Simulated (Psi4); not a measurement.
# C4H6 (1-butyne): HSE06/cc-pVDZ

What is the energy change on altering one bond length of C4H6 (1-butyne) at HSE06/cc-pVDZ? 

Program for the calculation: Psi4 1.11.

1 further run of the same task is left out (set aside as unsound or not needed).

**The experiment to reproduce.**

NIST CCCBDB quotes, for the gas: dipole moment 0.78 D.

The results are compared with them further down.

**1. Starting point**

C4H6 has 10 atoms, charge 0, and is taken as a singlet. SMILES: `C#CCC`. Geometry: relaxed at PBE0-D4/def2-TZVP.

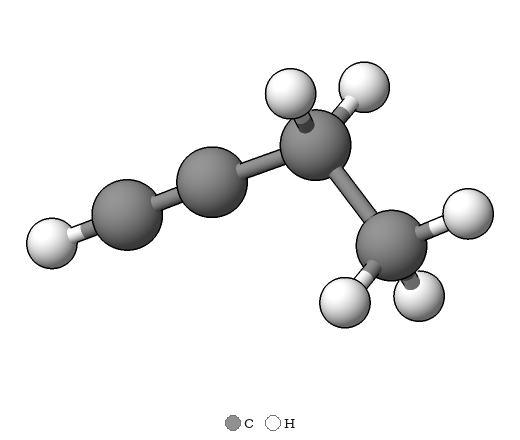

Viewed from a chosen angle; carbon grey, hydrogen white.

**2. Energy and forces at HSE06/cc-pVDZ**

c4h6.xyz reads:

```xyz
10
C4H6
C     -0.710750     1.680210    -1.381330
C     -0.058400     0.889370    -0.756470
C      0.705410    -0.079680     0.011620
C     -0.176980    -0.989860     0.861700
H     -1.283760     2.383410    -1.937480
H      1.308110    -0.680710    -0.677310
H      1.415170     0.455960     0.650710
H      0.435830    -1.700320     1.420050
H     -0.763300    -0.406590     1.573470
H     -0.871330    -1.551790     0.235040
```

job.py reads:

```python
import psi4

psi4.set_memory('2200 MB')
psi4.set_num_threads(1)
psi4.set_output_file('c4h6.out', False)

with open('c4h6.xyz') as f:
    atoms = ''.join(f.readlines()[2:])
molecule = psi4.geometry('0 1\n' + atoms + 'symmetry c1')

options = {'reference': 'rks', 'puream': True, 'e_convergence': 1e-09, 'd_convergence': 1e-08, 'scf_type': 'pk', 'dft_radial_points': 99, 'dft_spherical_points': 590}
psi4.set_options(options)

E, wfn = psi4.gradient('hse06/cc-pVDZ', return_wfn=True)
print('gradient / Eh bohr^-1')
print(E.np.round(6))
print(f'energy = {wfn.energy():.10f} Eh')
for k, v in sorted(psi4.core.scalar_variables().items()):
    print(f'{k:45s} {v:18.10f}')
```

On the command line:

```bash
python job.py
```

c4h6.out, shortened:

```text
[...]
  Running in c1 symmetry.
[...]
  Nuclear repulsion =  103.209979251937085
[...]
  Multiplicity = 1
[...]
  Nalpha       = 15
  Nbeta        = 15
[...]
    Number of basis functions: 86
[...]
   @RKS iter   1:  -155.46603828601224   -3.37592e-01   8.54659e-03 ADIIS/DIIS
[...]
   @RKS iter  11:  -155.78750018735525   -1.12550e-11   8.77614e-09 DIIS
[...]
    Orbital Energies [Eh]
    ---------------------
    Doubly Occupied:
       1A    -10.242054     2A    -10.216906     3A    -10.215877
       4A    -10.205530     5A     -0.810003     6A     -0.731280
       7A     -0.645541     8A     -0.522785     9A     -0.466296
      10A     -0.458289    11A     -0.399926    12A     -0.368216
      13A     -0.359939    14A     -0.262512    15A     -0.260846
[...]
  @RKS Final Energy:  -155.78750018735525
   => Energetics <=
    Nuclear Repulsion Energy =            103.2099792519370851
    One-Electron Energy =                -412.3243850476273451
    Two-Electron Energy =                 171.7945633149526827
    DFT Exchange-Correlation Energy =     -18.4676577066176932
    Empirical Dispersion Energy =           0.0000000000000000
    VV10 Nonlocal Energy =                  0.0000000000000000
    Total Energy =                       -155.7875001873552492
[...]
 Multipole Moments:
 ------------------------------------------------------------------------------------
     Multipole            Electronic (a.u.)      Nuclear  (a.u.)        Total (a.u.)
 ------------------------------------------------------------------------------------
 L = 1.  Multiply by 2.5417464519 to convert [e a0] to [Debye]
 Dipole X            :         -0.3709929            0.5010480            0.1300552
 Dipole Y            :          2.9078007           -3.1222669           -0.2144662
 Dipole Z            :         -2.4589647            2.6319592            0.1729945
 Magnitude           :                                                    0.3046920
[...]
  -Total Gradient:
     Atom            X                  Y                   Z
    ------   -----------------  -----------------  -----------------
       1        0.009788014643    -0.011967073043     0.009456980387
       2       -0.011199959322     0.013400783497    -0.010575261489
       3        0.003911857639     0.001018657266    -0.001177070979
       4       -0.003072640748    -0.002447698351     0.002348566024
       5        0.003433541586    -0.004237134849     0.003350363102
       6       -0.003221592723     0.002905789046     0.003284641726
       7       -0.003724957642    -0.002526594170    -0.003052908578
       8       -0.003006528497     0.003727452515    -0.002954617522
       9        0.003256222416    -0.002986071349    -0.003907470660
      10        0.003835584328     0.003114797697     0.003224427373
[...]
```

Standard output:

```text
gradient / Eh bohr^-1
[[ 0.009788 -0.011967  0.009457]
 [-0.0112    0.013401 -0.010575]
 [ 0.003912  0.001019 -0.001177]
 [-0.003073 -0.002448  0.002349]
 [ 0.003434 -0.004237  0.00335 ]
 [-0.003222  0.002906  0.003285]
 [-0.003725 -0.002527 -0.003053]
 [-0.003007  0.003727 -0.002955]
 [ 0.003256 -0.002986 -0.003907]
 [ 0.003836  0.003115  0.003224]]
energy = -155.7875001874 Eh
CURRENT ENERGY                                   -155.7875001874
CURRENT REFERENCE ENERGY                         -155.7875001874
DD SOLVATION ENERGY                                 0.0000000000
DFT FUNCTIONAL TOTAL ENERGY                      -155.7875001874
DFT TOTAL ENERGY                                 -155.7875001874
DFT VV10 ENERGY                                     0.0000000000
DFT XC ENERGY                                     -18.4676577066
GRID ELECTRONS ALPHA                               14.9999997013
GRID ELECTRONS BETA                                14.9999997013
GRID ELECTRONS TOTAL                               29.9999994026
NUCLEAR REPULSION ENERGY                          103.2099792519
ONE-ELECTRON ENERGY                              -412.3243850476
PCM POLARIZATION ENERGY                             0.0000000000
PE ENERGY                                           0.0000000000
SCF ITERATION ENERGY                             -155.7875001874
SCF ITERATIONS                                     11.0000000000
SCF TOTAL ENERGY                                 -155.7875001874
TWO-ELECTRON ENERGY                               171.7945633150
XC GRID RADIAL POINTS                              99.0000000000
XC GRID SPHERICAL POINTS                          590.0000000000
XC GRID TOTAL POINTS                           550635.0000000000
```

It took 94 s on 1 thread of Intel Xeon Platinum 8259CL at 2.50GHz (Skylake/Cascade Lake), shared host; peak memory 1 GiB.

**3. The distorted shape**

input.json reads:

```json
{
  "schema_name": "qcschema_input",
  "schema_version": 1,
  "molecule": {
    "schema_name": "qcschema_molecule",
    "schema_version": 2,
    "symbols": ["C", "C", "C", "C", "H", "H", "H", "H", "H", "H"],
    "geometry": [-2.26960643, 4.24925328, -3.45448361, -1.03684359, 2.75478227, -2.27366934, 0.40654812, 0.92354317, -0.8221896, -1.26092732, -0.79644775, 0.78422878, -3.3524384, 5.57810869, -4.50545479, 1.54548605, -0.21223892, -2.12407862, 1.74780013, 1.93575607, 0.38551547, 0.82359934, -3.21313912, 2.68350558, -2.36891154, 0.3057728, 2.12927915, -2.57305865, -1.85834155, -0.39998699],
    "molecular_charge": 0,
    "molecular_multiplicity": 1,
    "fix_symmetry": "c1"
  },
  "driver": "gradient",
  "model": {
    "method": "hse06",
    "basis": "cc-pVDZ"
  },
  "keywords": {
    "puream": true,
    "e_convergence": 1e-09,
    "d_convergence": 1e-08,
    "scf_type": "pk",
    "dft_radial_points": 99,
    "dft_spherical_points": 590
  }
}
```

On the command line:

```bash
psi4 --qcschema input.json -n 1 --memory 2200MB
```

stdout, shortened:

```text
[...]
  Running in c1 symmetry.
[...]
  Nuclear repulsion =  101.001368576224081
[...]
  Multiplicity = 1
[...]
  Nalpha       = 15
  Nbeta        = 15
[...]
    Number of basis functions: 86
[...]
   @RKS iter   1:  -155.20787609282650   -2.93703e-01   9.36846e-03 DIIS/ADIIS
[...]
   @RKS iter  12:  -155.66162351887297   -8.98126e-12   7.11531e-09 DIIS
[...]
  @RKS Final Energy:  -155.66162351887297
   => Energetics <=
    Nuclear Repulsion Energy =            101.0013685762240812
    One-Electron Energy =                -407.5844532451468467
    Two-Electron Energy =                 169.2523363777960412
    DFT Exchange-Correlation Energy =     -18.3308752277462368
    Empirical Dispersion Energy =           0.0000000000000000
    VV10 Nonlocal Energy =                  0.0000000000000000
    Total Energy =                       -155.6616235188729718
[...]
 Multipole Moments:
 ------------------------------------------------------------------------------------
     Multipole            Electronic (a.u.)      Nuclear  (a.u.)        Total (a.u.)
 ------------------------------------------------------------------------------------
 L = 1.  Multiply by 2.5417464519 to convert [e a0] to [Debye]
 Dipole X            :         -0.9973327            0.9092415           -0.0880912
 Dipole Y            :          3.7737169           -3.5955051            0.1782119
 Dipole Z            :         -3.1493151            3.0038771           -0.1454380
 Magnitude           :                                                    0.2463164
[...]
  -Total Gradient:
     Atom            X                  Y                   Z
    ------   -----------------  -----------------  -----------------
       1        0.010500333520    -0.011972289549     0.009404524843
       2       -0.007545681059     0.016619998829    -0.013624905902
       3       -0.008004003517     0.010276213155    -0.008139622629
       4       -0.029601471287     0.020755136864    -0.015359427229
       5        0.003311446284    -0.004468015260     0.003557858870
       6       -0.002784802272     0.002546419590     0.003016715514
       7       -0.003238106371    -0.002353724157    -0.002699755166
       8        0.042963864732    -0.048938657620     0.038397075287
       9       -0.003287533131     0.003623251695    -0.013289897691
      10       -0.002314420012     0.013913507371    -0.001264101777
[...]
```

Wall time 100 s (1 thread of Intel Xeon Platinum 8259CL at 2.50GHz (Skylake/Cascade Lake), shared host); peak memory 1 GiB.

**4. Summary of results**

At HSE06/cc-pVDZ:

| quantity | value |
| --- | --- |
| first shape: total energy | -155.78750 Eh |
| first shape: dipole moment | 0.77 D |
| first shape: HOMO energy | -7.10 eV |
| first shape: LUMO energy | 1.06 eV |
| first shape: HOMO–LUMO gap | 8.15 eV |
| first shape: largest force on an atom | 1.050 eV/Å |
| distorted shape: total energy | -155.66162 Eh |
| distorted shape: dipole moment | 0.63 D |
| distorted shape: HOMO energy | -7.28 eV |
| distorted shape: LUMO energy | -2.09 eV |
| distorted shape: HOMO–LUMO gap | 5.19 eV |
| distorted shape: largest force on an atom | 3.887 eV/Å |
| energy change with the C4–H8 bond stretched from 1.092 to 1.965 Å | 3.425 eV |

What this shows: With the C4–H8 bond stretched from 1.092 to 1.965 Å the energy rises by 3.43 eV (79 kcal/mol). The first shape isn't relaxed at this level, so the change isn't measured from a minimum. A restricted reference can't describe the breaking bond well at this length. The largest force (first shape) is 1.05 eV/Å: the shape isn't a stationary point for this species at this level. Experiment gives 0.78 D for the dipole moment (NIST CCCBDB), so the computed value is within 0.01 D.
